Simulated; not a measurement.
# Phonon branches of KI

KI, cubic, space group Fm3̄m (No. 225), with a = 7.093 Å. The plot shows phonons computed with r²SCAN by linear response on a 4 × 4 × 4 mesh of wavevectors, at the computed lattice constants. The density of states is smoothed a little.

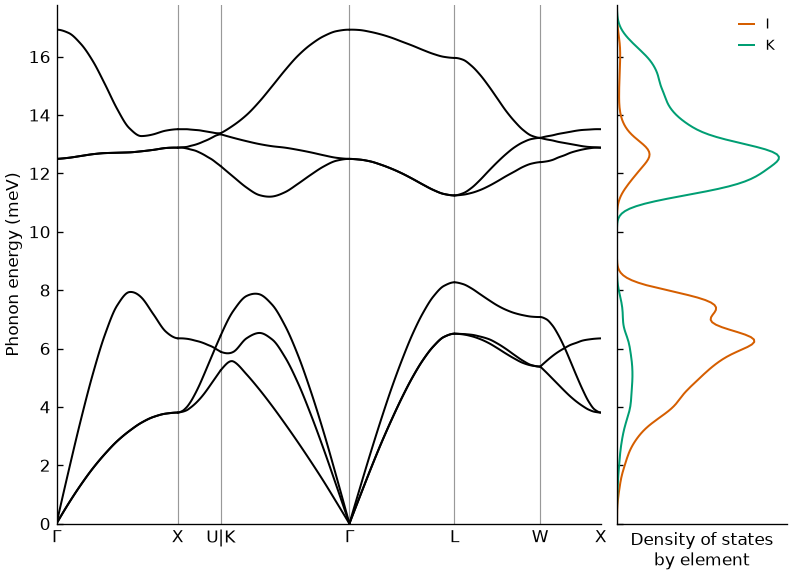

**Which of the acoustic branches coincide along a line from Γ?** Along Γ–X, for example, the two lowest branches coincide: they are the transverse acoustic pair, which reaches 3.8 meV at X.

**What is the widest gap in the spectrum on these lines?** It runs from 8.3 to 11.2 meV, with three branches below it.

**What do the slopes of the acoustic branches at Γ tell?** The slopes of the acoustic branches next to Γ give speeds of sound towards X of 1.2 km/s for the two transverse waves and 3.1 km/s for the longitudinal one.

**How many atoms does the primitive cell hold, judging by the number of branches?** Two: there are 6 branches, three for each atom.

I has most of the kinetic energy under the gap (about 90 %), K over it (about 90 %). The LO–TO splitting is included. It puts the highest mode at Γ, approached from X, at 16.9 meV; without it all modes there would lie at 12.5 meV or below.

Cost of the run (DFPT phonons, r2SCAN, KI, 2 atoms, k-mesh 8×8×8, cutoff 500 eV, q-mesh 4×4×4): 69 min of wall time on 4 threads of Intel Xeon at 2.50GHz (Skylake/Cascade Lake), shared host.
